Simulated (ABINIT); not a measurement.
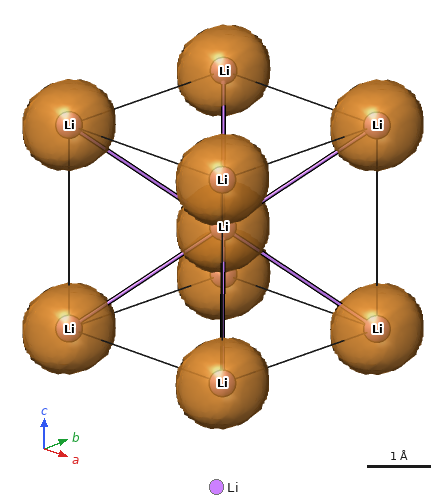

Li. Isosurface of the valence charge density (pseudo) at 0.1 e/Å³ (orange), seen at an oblique angle. Sticks mark near contacts.

Space group Im-3m.

Method: ABINIT Kohn-Sham DFT of a periodic cell, PBEsol, JTH PAW PBE v2.0 (ABINIT 10.8.3).

Q: How is the density connected at this value?

A: At this value the density breaks into separate islands; it holds about 65 % of the electrons treated as valence. It bridges none of the near contacts. It is pinched off along the shortest Li–Li (3.04 Å) contacts. On the grid the lowest density along these lines, outside the cores, is 0.05 e/Å³ (Li–Li, 3.04 Å).

Timing: the PBEsol single point behind this took 3.3 s of wall time on one thread of Arm Neoverse V1. The command was `abinit run.abi > log 2>&1`. The host was shared with other jobs, which can slow a run.
